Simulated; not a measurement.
# SbRu: one candidate structure, part 2 of 4

Aim: relax SbRu from this start, structure reported for this formula (Pnma, No. 62), and see where it ends.

DFT PBE, scalar-relativistic, plane waves, PAW.

**3. A loose first relaxation**

Input file input.yaml:

```yaml
crystal:
  lattice:
    - [5.9608, 0.0, 0.0]
    - [0.0, 3.7023, 0.0]
    - [0.0, 0.0, 6.5797]
  atoms:
    - { symbol: Sb, position: [0.1992, 0.25, 0.5808] }
    - { symbol: Sb, position: [0.3008, 0.75, 0.0808] }
    - { symbol: Sb, position: [0.6992, 0.25, 0.9192] }
    - { symbol: Sb, position: [0.8008, 0.75, 0.4192] }
    - { symbol: Ru, position: [0.0053, 0.25, 0.2037] }
    - { symbol: Ru, position: [0.4947, 0.75, 0.7037] }
    - { symbol: Ru, position: [0.5053, 0.25, 0.2963] }
    - { symbol: Ru, position: [0.9947, 0.75, 0.7963] }
basis:
  ecutwfc: 420
kpoints:
  mp_grid: { grid: [4, 6, 4] }
hamiltonian:
  xc: pbe
scf:
  occupations: { method: gaussian, width: 0.1 }
  lower_state_search: "off"
output:
  forces: true
  stress: true
  eigenvalues: true
relax:
  adjacent_minimum: "off"
  f_tol: 0.04
  max_steps: 70
  cell: { stress_tol: 0.4 }
```

Started as:

```console
$ dft run input.yaml --threads 1 --pin off --max-ram 2560MiB --backend cpu --events-out ev --progress --plain --runs-dir out
```

Standard output:

```text
Warning: RAYON_NUM_THREADS=1 ignored (pool sized by the plan → 1); use --threads N
Engine: dft, aarch64-unknown-linux-gnu
Pseudopotentials: kind: paw
Pseudopotential: Sb, paw, valence charge 15, recommended cutoff 420 eV (normal), Sb.paw
Pseudopotential: Ru, paw, valence charge 16, recommended cutoff 420 eV (normal), Ru.paw
Functional definition: PBE
  parameter kappa = 0.804
  parameter beta = 0.06672455060314922
  exchange = pbe_x(kappa = kappa, mu = beta*pi^2/3)
  correlation = pbe_c(beta = beta)
Crystal: 8 atoms, lattice volume = 145.205 Å³
Basis set: ecut = 420 eV, 2831 PW (Γ), exchange–correlation on 80×50×90 points (8 copies of the dense FFT grid, shifted against one another)
Bands: 75, of which v1, the nominal top of the filled ones, is band 62 counted from 1 (61 counted from 0)
Symmetry: 8 space group operations
Space group: Pnma (ITA 62), of the structure as read, at distance tolerance 5.3e-5 Å
k-points: 36 of 96
Non-local potential: Sb, projectors of the file, l = 0: 2, l = 1: 2, l = 2: 2, l = 3: 2
Non-local potential: Ru, projectors of the file, l = 0: 3, l = 1: 2, l = 2: 2, l = 3: 1
PAW form: soft (Blöchl's): semilocal exchange-correlation on the pseudo side does not see the compensation charge
PAW one-centre angular grid: Sb, 590 points (default); XC on 64 Gauss nodes
PAW one-centre angular grid: Ru, 590 points (default); XC on 64 Gauss nodes
Initial density: superposition of atomic densities (neutral atoms: chi_scale 0, normalization atom), corrected by the library's trained network
Initial wavefunctions: pseudopotential atomic-orbital guess
Functional: x = pbe(κ = 0.804, μ = 0.2195149727645171), c = pbe(β = 0.06672455060314922)
SCF iter   1: F=—  HF=-49453.376767 eV  |F-HF|=—  |Δ(HF+E_count)|=         —  Δρ=4.16e-3  dr2=1.98e-2  ethr=1.77e-3  ⟨swp⟩=5.8  Hψ=9813  notcnv=0  defer=17
preconditioner: auto → Kerker (q_TF=auto, 2.657 Å⁻¹)  [metal: Δε(μ)=0.012 eV  Ē_g=18.237 eV  σ=0.100 eV  W_gap=0.07  n_scr=42 (ndim 8)  ℏωp=29.6 eV  f_vac=0.000  D(μ)=6.67/eV (n_scr^D=68)]
SCF iter   2: F=—  HF=-49453.375367 eV  |F-HF|=—  |Δ(HF+E_count)|=   1.40e-3  Δρ=2.16e-3  dr2=5.86e-3  ethr=1.59e-5  ⟨swp⟩=2.1  Hψ=3399  notcnv=0  defer=25
SCF iter   3: F=—  HF=-49453.374897 eV  |F-HF|=—  |Δ(HF+E_count)|=   4.70e-4  Δρ=3.49e-4  dr2=1.67e-4  ethr=4.73e-6  ⟨swp⟩=2.0  Hψ=3309  notcnv=0  defer=25
SCF iter   4: F=—  HF=-49453.374882 eV  |F-HF|=—  |Δ(HF+E_count)|=   1.48e-5  Δρ=8.36e-5  dr2=9.84e-6  ethr=1.35e-7  ⟨swp⟩=2.0  Hψ=4592  notcnv=0  defer=25
SCF iter   5: F=—  HF=-49453.374857 eV  |F-HF|=—  |Δ(HF+E_count)|=   2.46e-5  Δρ=3.10e-5  dr2=1.11e-6  ethr=7.94e-9  ⟨swp⟩=2.0  Hψ=4134  notcnv=0  defer=25
SCF iter   6: F=-49453.374857 eV  HF=-49453.374857 eV  |F-HF|=1.28e-8  |Δ(HF+E_count)|=   4.37e-8  Δρ=7.11e-6  dr2=6.20e-8  ethr=8.06e-11  ⟨swp⟩=8.1  Hψ=13208  notcnv=0
SCF 1 converged in 6 iterations: F = -49453.374857 eV  dr2 = 6.20e-8
relax step   1: F+E_penalty+E_count = -49453.37485747 eV  Δ(F+E_penalty+E_count) = +0.000e0 eV  max|allowed force component| = 1.472e-1 eV/Å  Δτ_max = 0.0000 Å  P = +5.889 GPa  Ω = 145.205 Å³  (6 SCF iters, dr2 threshold 1.00e-7 eV, accepted)
Crystal: 8 atoms, lattice volume = 158.677 Å³
Basis set: ecut = 420 eV, 3071 PW (Γ), exchange–correlation on 80×50×90 points (8 copies of the dense FFT grid, shifted against one another)
Initial density: handed on by an earlier stage of this run
Initial wavefunctions: those handed on with the density
iter 1 solved again at ethr=3.23e-5 eV; its pass at ethr=3.10e-3 eV (dr2=4.00e-2 eV) is discarded
SCF iter   1: F=—  HF=-49453.309864 eV  |F-HF|=—  |Δ(HF+E_count)|=         —  Δρ=6.56e-3  dr2=3.99e-2  ethr=3.23e-5  ⟨swp⟩=1.9  Hψ=14100  notcnv=0
preconditioner: auto → Kerker (q_TF=auto, 2.618 Å⁻¹)  [metal: Δε(μ)=0.026 eV  Ē_g=6.704 eV  σ=0.100 eV  W_gap=0.14  n_scr=42 (ndim 8)  ℏωp=21.3 eV  f_vac=0.002  D(μ)=8.70/eV (n_scr^D=74)]
SCF iter   2: F=—  HF=-49453.306407 eV  |F-HF|=—  |Δ(HF+E_count)|=   3.46e-3  Δρ=3.61e-3  dr2=1.30e-2  ethr=3.22e-5  ⟨swp⟩=1.0  Hψ=2700  notcnv=0
SCF iter   3: F=—  HF=-49453.305939 eV  |F-HF|=—  |Δ(HF+E_count)|=   4.68e-4  Δρ=6.95e-4  dr2=1.15e-3  ethr=1.05e-5  ⟨swp⟩=2.0  Hψ=3237  notcnv=0
SCF iter   4: F=—  HF=-49453.306007 eV  |F-HF|=—  |Δ(HF+E_count)|=   6.80e-5  Δρ=2.01e-4  dr2=1.07e-4  ethr=9.30e-7  ⟨swp⟩=2.1  Hψ=3210  notcnv=0
SCF iter   5: F=—  HF=-49453.305976 eV  |F-HF|=—  |Δ(HF+E_count)|=   3.12e-5  Δρ=5.63e-5  dr2=7.15e-6  ethr=8.63e-8  ⟨swp⟩=2.0  Hψ=3417  notcnv=0
SCF iter   6: F=-49453.305977 eV  HF=-49453.305977 eV  |F-HF|=3.97e-8  |Δ(HF+E_count)|=   1.69e-6  Δρ=1.87e-5  dr2=5.17e-7  ethr=6.45e-10  ⟨swp⟩=5.0  Hψ=13617  notcnv=0
SCF 2 converged in 6 iterations: F = -49453.305977 eV  dr2 = 5.17e-7
relax step   2: F+E_penalty+E_count = -49453.30597733 eV  Δ(F+E_penalty+E_count) = +6.888e-2 eV  max|allowed force component| = 7.171e-2 eV/Å  Δτ_max = 0.0257 Å  P = -6.960 GPa  Ω = 158.677 Å³  energy of the carried Pulay correction = -6.204e-3 eV  (6 SCF iters, dr2 threshold 8.00e-7 eV, rejected (line search))
Crystal: 8 atoms, lattice volume = 150.397 Å³
Basis set: ecut = 420 eV, 2937 PW (Γ), exchange–correlation on 80×50×90 points (8 copies of the dense FFT grid, shifted against one another)
iter 1 solved again at ethr=1.50e-5 eV; its pass at ethr=3.10e-3 eV (dr2=1.86e-2 eV) is discarded
SCF iter   1: F=—  HF=-49453.487204 eV  |F-HF|=—  |Δ(HF+E_count)|=         —  Δρ=4.90e-3  dr2=1.92e-2  ethr=1.50e-5  ⟨swp⟩=2.1  Hψ=13993  notcnv=0
preconditioner: auto → Kerker (q_TF=auto, 2.642 Å⁻¹)  [metal: Δε(μ)=0.019 eV  Ē_g=18.051 eV  σ=0.100 eV  W_gap=0.10  n_scr=42 (ndim 8)  ℏωp=29.0 eV  f_vac=0.000  D(μ)=7.86/eV (n_scr^D=72)]
SCF iter   2: F=—  HF=-49453.484784 eV  |F-HF|=—  |Δ(HF+E_count)|=   2.42e-3  Δρ=2.68e-3  dr2=5.87e-3  ethr=1.50e-5  ⟨swp⟩=1.0  Hψ=2700  notcnv=0
SCF iter   3: F=—  HF=-49453.484082 eV  |F-HF|=—  |Δ(HF+E_count)|=   7.02e-4  Δρ=4.51e-4  dr2=4.05e-4  ethr=4.73e-6  ⟨swp⟩=2.0  Hψ=3329  notcnv=0
SCF iter   4: F=—  HF=-49453.484077 eV  |F-HF|=—  |Δ(HF+E_count)|=   4.72e-6  Δρ=1.23e-4  dr2=4.14e-5  ethr=3.27e-7  ⟨swp⟩=2.3  Hψ=3239  notcnv=0
SCF iter   5: F=—  HF=-49453.484062 eV  |F-HF|=—  |Δ(HF+E_count)|=   1.54e-5  Δρ=3.75e-5  dr2=2.99e-6  ethr=3.34e-8  ⟨swp⟩=2.0  Hψ=3355  notcnv=0
SCF iter   6: F=—  HF=-49453.484062 eV  |F-HF|=—  |Δ(HF+E_count)|=   9.18e-8  Δρ=1.36e-5  dr2=2.18e-7  ethr=2.41e-9  ⟨swp⟩=2.0  Hψ=4215  notcnv=0
SCF iter   7: F=—  HF=-49453.484062 eV  |F-HF|=—  |Δ(HF+E_count)|=   1.38e-8  Δρ=3.82e-6  dr2=2.61e-8  ethr=1.76e-10  ⟨swp⟩=2.0  Hψ=4428  notcnv=0
SCF iter   8: F=-49453.484062 eV  HF=-49453.484062 eV  |F-HF|=9.97e-10  |Δ(HF+E_count)|=   1.38e-9  Δρ=1.46e-6  dr2=2.77e-9  ethr=4.13e-12  ⟨swp⟩=4.6  Hψ=9764  notcnv=0
SCF 3 converged in 8 iterations: F = -49453.484062 eV  dr2 = 2.77e-9
relax step   3: F+E_penalty+E_count = -49453.48406209 eV  Δ(F+E_penalty+E_count) = -1.092e-1 eV  max|allowed force component| = 3.706e-2 eV/Å  Δτ_max = 0.0063 Å  P = +0.036 GPa  Ω = 150.397 Å³  energy of the carried Pulay correction = -2.458e-3 eV  (8 SCF iters, accepted)
[... 12 lines left out ...]
relax step   4: F+E_penalty+E_count = -49453.48968371 eV  Δ(F+E_penalty+E_count) = -5.622e-3 eV  max|allowed force component| = 6.054e-2 eV/Å  Δτ_max = 0.0204 Å  P = -0.258 GPa  Ω = 150.987 Å³  energy of the carried Pulay correction = -2.732e-3 eV  (6 SCF iters, dr2 threshold 8.00e-7 eV, accepted)
[... 11 lines left out ...]
relax step   5: F+E_penalty+E_count = -49453.49221368 eV  Δ(F+E_penalty+E_count) = -2.530e-3 eV  max|allowed force component| = 2.217e-2 eV/Å  Δτ_max = 0.0118 Å  P = -0.026 GPa  Ω = 150.699 Å³  energy of the carried Pulay correction = -2.598e-3 eV  (6 SCF iters, dr2 threshold 8.00e-7 eV, accepted)
Basis set: ecut = 420 eV, 2945 PW (Γ), exchange–correlation on 80×54×90 points (8 copies of the dense FFT grid, shifted against one another)
Initial wavefunctions: pseudopotential atomic-orbital guess (no wavefunctions were taken with the density)
iter 1 solved again at ethr=3.84e-8 eV; its pass at ethr=3.10e-3 eV (dr2=4.77e-5 eV) is discarded
SCF iter   1: F=—  HF=-49453.494353 eV  |F-HF|=—  |Δ(HF+E_count)|=         —  Δρ=1.31e-4  dr2=1.68e-6  ethr=3.84e-8  ⟨swp⟩=3.9  Hψ=17686  notcnv=0
preconditioner: auto → Kerker (q_TF=auto, 2.641 Å⁻¹)  [metal: Δε(μ)=0.015 eV  Ē_g=18.036 eV  σ=0.100 eV  W_gap=0.09  n_scr=42 (ndim 8)  ℏωp=29.0 eV  f_vac=0.000  D(μ)=8.13/eV (n_scr^D=72)]
SCF iter   2: F=—  HF=-49453.494406 eV  |F-HF|=—  |Δ(HF+E_count)|=   5.31e-5  Δρ=6.67e-5  dr2=4.14e-7  ethr=1.35e-9  ⟨swp⟩=2.0  Hψ=4333  notcnv=0
SCF iter   3: F=—  HF=-49453.494427 eV  |F-HF|=—  |Δ(HF+E_count)|=   2.12e-5  Δρ=3.94e-6  dr2=5.89e-9  ethr=3.33e-10  ⟨swp⟩=2.1  Hψ=4681  notcnv=0
iter 4 did not close the SCF: its close was put off for the readings that it lacked (scf_convergence_deferred on its scf_iter line)
SCF iter   4: F=-49453.494427 eV  HF=-49453.494427 eV  |F-HF|=3.57e-10  |Δ(HF+E_count)|=   4.07e-8  Δρ=5.64e-7  dr2=4.53e-10  ethr=4.75e-12  ⟨swp⟩=2.0  Hψ=3649  notcnv=0
iter 5 did not close the SCF: its close was put off for the readings that it lacked (scf_convergence_deferred on its scf_iter line)
SCF iter   5: F=-49453.494427 eV  HF=-49453.494427 eV  |F-HF|=1.46e-11  |Δ(HF+E_count)|=  4.22e-10  Δρ=1.76e-7  dr2=8.48e-11  ethr=1.00e-12  ⟨swp⟩=1.0  Hψ=2700  notcnv=0
SCF iter   6: F=-49453.494427 eV  HF=-49453.494427 eV  |F-HF|=7.28e-12  |Δ(HF+E_count)|=    0.00e0  Δρ=5.95e-8  dr2=6.16e-12  ethr=1.00e-12  ⟨swp⟩=2.1  Hψ=7093  notcnv=0
SCF 6 converged in 6 iterations: F = -49453.494427 eV  dr2 = 6.16e-12
relax step   6: F+E_penalty+E_count = -49453.49442707 eV  Δ(F+E_penalty+E_count) = -2.213e-3 eV  max|allowed force component| = 2.224e-2 eV/Å  Δτ_max = 0.0000 Å  P = -0.038 GPa  Ω = 150.699 Å³  stress off target by 6.01e-2 GPa  SCF on the basis re-selected at this cell (its energy is not comparable with the rows above)  (6 SCF iters)
basis re-selected at this cell: Δ(F+E_penalty+E_count) = -2.213e-3 eV, ΔP = -0.013 GPa vs the last step (what re-selecting the basis moved, of the pressure what is left beyond the Pulay correction that the steps carried, after the strain that the cell walked since its last selection, with what the two solves' SCF thresholds leave and, on support functions, any second-order correction that the steps lacked; it is no measure of the basis error at this ecutwfc). The dense FFT grid was sized anew with the basis: this SCF ran on 40×27×45 points, the steps before it on 40×25×45, so part of this shift can come from that change (see relax.cell in the input reference). This SCF's stress stands 6.01e-2 GPa from its target on what of the cell is left free (relax.cell.stress_tol is 4.00e-1 GPa) and its largest allowed force component is 2.22e-2 eV/Å (relax.f_tol is 4.00e-2 eV/Å): within both
SCF converged after 6 iterations
Free energy (F): -49453.494427 eV
Harris-Foulkes:  -49453.494427 eV  (|F-HF|=7.28e-12)
Internal energy: -49453.453799 eV  (E = F + TS)
E sigma→0 (E₀):  -49453.474113 eV
Entropy (-TS):   -0.040628 eV (-5.079 meV/atom)
Fermi energy:    16.453936 eV
--- Per-component energies (eV) ---
  E_band       = -883.499827
  E_kinetic    = 2903.428837
  E_local      = -11604.797594  (includes V_loc(G=0)·N_el)
  E_nonlocal   = 2843.444926
  E_hartree    = 4606.899359
  E_xc         = -1318.238543
  E_vxc        = -1345.616730  (∫ρ·V_xc dr)
  E_paw        = -32162.548170  (= ΣΔE_a)
  E_vpaw       = -2893.757186  (= ΣTr[D̂ρ^β])
  E_aug_tail   = -0.000701  (compensation charges beyond the density's cutoff)
  E_ewald      = -14721.641914
  E_smearing   = -0.040628  (= −TS)
  E_closure    = -0.000000  (closes the sum)
  Σ components = -49453.494427   (vs F -49453.494427, Δ=0.00e0)
--- Forces (eV/Å), atoms counted from 1 ---
  atom   1  Sb    -0.00934673    -0.00000000    -0.01111230
  atom   2  Sb     0.00934673    -0.00000000    -0.01111230
  atom   3  Sb    -0.00934673     0.00000000     0.01111230
  atom   4  Sb     0.00934673     0.00000000     0.01111230
  atom   5  Ru    -0.00609537    -0.00000000     0.02223686
  atom   6  Ru     0.00609537     0.00000000     0.02223686
  atom   7  Ru    -0.00609537    -0.00000000    -0.02223686
  atom   8  Ru     0.00609537     0.00000000    -0.02223686
  max |Σ_I F_I| component: 1.39e-17 eV/Å
--- Stress (GPa, compression-positive) ---
       -0.007558       0.000000       0.000000
        0.000000      -0.046688       0.000000
        0.000000       0.000000      -0.060077
  P = ⅓ Tr σ = -0.0381 GPa (-0.381 kbar)
--- Band table (eV; the first three rows and the last of 36) ---
  k-point 0: bands = ["-55.4710", "-55.4674", "-55.4570", "-55.4537", "-25.6823", "-25.6747", "-25.5175", "-25.5171", "-25.5037", "-25.5034", "-25.5009", "-25.5008", "-25.4983", "-25.4822", "-25.4738", "-25.4633", "-12.4840", "-12.4836", "-12.4564", "-12.4538", "-12.4495", "-12.4358", "-12.4258", "-12.4101", "-12.4081", "-12.4065", "-12.4064", "-12.4045", "-12.4005", "-12.3970", "-12.3946", "-12.3945", "-12.3923", "-12.3883", "-12.3859", "-12.3789", "4.3107", "6.5201", "7.0239", "7.7462", "10.6987", "10.7285", "12.4872", "12.5836", "12.7299", "12.7782", "13.1675", "13.2976", "13.4838", "13.9379", "14.2935", "14.5095", "15.0181", "15.2064", "15.2981", "15.3976", "15.4354", "15.6081", "15.6230", "15.7567", "15.7761", "16.1303", "16.4041", "17.6713", "18.3964", "18.9013", "19.0937", "19.5799", "19.7126", "20.8249", "21.6592", "21.6791", "22.0144", "22.6716", "23.1270"]
  k-point 1: bands = ["-55.4705", "-55.4680", "-55.4564", "-55.4541", "-25.6812", "-25.6758", "-25.5163", "-25.5149", "-25.5074", "-25.5053", "-25.5026", "-25.4991", "-25.4941", "-25.4838", "-25.4726", "-25.4651", "-12.4836", "-12.4833", "-12.4554", "-12.4534", "-12.4472", "-12.4379", "-12.4230", "-12.4105", "-12.4095", "-12.4077", "-12.4069", "-12.4028", "-12.4017", "-12.3974", "-12.3958", "-12.3943", "-12.3926", "-12.3867", "-12.3865", "-12.3799", "4.5169", "5.9136", "7.3437", "7.7078", "10.4846", "11.7376", "11.9783", "12.6718", "12.6905", "12.7846", "12.9930", "13.3950", "13.6539", "13.9293", "14.3538", "14.3839", "14.6052", "14.7823", "14.9781", "15.2986", "15.4121", "15.7128", "15.8218", "15.9299", "16.0254", "16.1515", "16.7864", "17.7621", "18.5443", "18.7044", "18.8215", "19.2803", "20.1477", "20.8532", "21.1211", "22.2291", "22.3861", "22.4129", "23.3331"]
  k-point 2: bands = ["-55.4694", "-55.4694", "-55.4552", "-55.4552", "-25.6785", "-25.6785", "-25.5128", "-25.5128", "-25.5097", "-25.5097", "-25.5009", "-25.5009", "-25.4880", "-25.4880", "-25.4692", "-25.4692", "-12.4832", "-12.4832", "-12.4538", "-12.4538", "-12.4423", "-12.4423", "-12.4166", "-12.4166", "-12.4100", "-12.4100", "-12.4044", "-12.4044", "-12.3987", "-12.3987", "-12.3975", "-12.3975", "-12.3889", "-12.3889", "-12.3831", "-12.3831", "5.0982", "5.0982", "7.5871", "7.5871", "11.0278", "11.0278", "12.6243", "12.6243", "12.8132", "12.8132", "13.2653", "13.2653", "13.8166", "13.8166", "14.2292", "14.2292", "14.3501", "14.3501", "14.9331", "14.9331", "15.6331", "15.6331", "15.9444", "15.9444", "16.0169", "16.0169", "17.9425", "17.9425", "18.0974", "18.0974", "18.9944", "18.9944", "20.6857", "20.6857", "21.7778", "21.7778", "22.5993", "22.5993", "23.8271"]
  k-point 35: bands = ["-55.4619", "-55.4619", "-55.4619", "-55.4619", "-25.5934", "-25.5934", "-25.5934", "-25.5934", "-25.5190", "-25.5190", "-25.5190", "-25.5190", "-25.4772", "-25.4772", "-25.4772", "-25.4772", "-12.4682", "-12.4682", "-12.4682", "-12.4682", "-12.4258", "-12.4258", "-12.4258", "-12.4258", "-12.4095", "-12.4095", "-12.4095", "-12.4095", "-12.3925", "-12.3925", "-12.3925", "-12.3925", "-12.3804", "-12.3804", "-12.3804", "-12.3804", "6.9241", "6.9241", "6.9241", "6.9241", "10.9702", "10.9702", "10.9702", "10.9702", "13.1972", "13.1972", "13.1972", "13.1972", "13.6981", "13.6981", "13.6981", "13.6981", "14.9695", "14.9695", "14.9695", "14.9695", "15.8046", "15.8046", "15.8046", "15.8046", "16.1869", "16.1869", "16.1869", "16.1869", "19.1753", "19.1753", "19.1753", "19.1753", "20.0309", "20.0309", "20.0309", "20.0309", "21.9963", "21.9963", "21.9963"]
--- Relaxed structure (5 steps of the walk, 4 accepted, 1 SCFs on fresh bases) ---
  F+E_penalty+E_count = -49453.49442707 eV   max|allowed force component| = 2.224e-2 eV/Å   (the final SCF, on the basis selected at the relaxed cell)
  cell:  # Å, volume = 150.6994 Å³
    - [5.914144536860511, 1.4415382241556783e-32, 8.245178167741147e-19]
    - [8.410876464144187e-33, 3.8521441363192936, -3.2558364762080873e-33]
    - [9.101261372682597e-19, -5.786248349000986e-33, 6.614804247740621]
  atoms:
    - { symbol: Sb, position: [0.1986944135221571, 0.24999999999999997, 0.5839423951589056] }
    - { symbol: Sb, position: [0.30130558647784295, 0.7499999999999999, 0.08394239515890559] }
    - { symbol: Sb, position: [0.6986944135221571, 0.24999999999999997, 0.9160576048410944] }
    - { symbol: Sb, position: [0.801305586477843, 0.7499999999999999, 0.4160576048410945] }
    - { symbol: Ru, position: [0.005837338275807516, 0.24999999999999997, 0.20488538650809932] }
    - { symbol: Ru, position: [0.4941626617241925, 0.7499999999999999, 0.7048853865080993] }
    - { symbol: Ru, position: [0.5058373382758075, 0.24999999999999997, 0.2951146134919007] }
    - { symbol: Ru, position: [0.9941626617241925, 0.7499999999999999, 0.7951146134919009] }
```

It took 3.4 min on 1 thread of Arm Neoverse V1, shared host; peak memory 0.57 GiB.

The steps of the relaxation:

```
step  energy from step 1 (eV/cell)  largest force component (eV/Å)  pressure (GPa)  volume (Å³)
   1                        0.0000                          0.1472            5.89       145.21
   2                        0.0689                          0.0717           -6.96       158.68
   3                       -0.1092                          0.0371            0.04       150.40
   4                       -0.1148                          0.0605           -0.26       150.99
   5                       -0.1174                          0.0222           -0.03       150.70
   6                       -0.1196                          0.0222           -0.04       150.70
```

Step 1 is the start. Step 6 repeats the geometry before it on a plane-wave basis chosen anew for that cell, so its energy need not be comparable with the rows above. Step 2 was tried and not accepted.

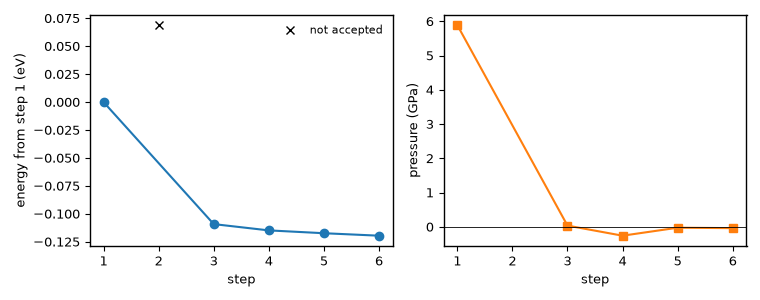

Energy and pressure along the relaxation.

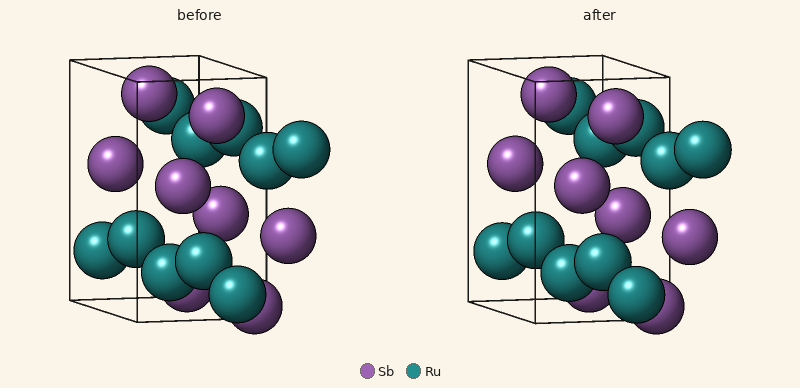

The structure before (left) and after (right) the relaxation, drawn at the same scale.

|  | before | after | change |
| --- | --- | --- | --- |
| a (Å) | 5.961 | 5.914 | -0.8 % |
| b (Å) | 3.702 | 3.852 | +4.0 % |
| c (Å) | 6.580 | 6.615 | +0.5 % |
| volume (Å³/atom) | 18.15 | 18.84 | +3.8 % |
| shortest distance (Å) | 2.614 | 2.636 | +0.8 % |
| space group (0.01 Å) | Pnma | Pnma | same |

The run keeps the 8 symmetry operations of the start, so it could not have lowered the symmetry.

(Part 2 of 4 ends here.)
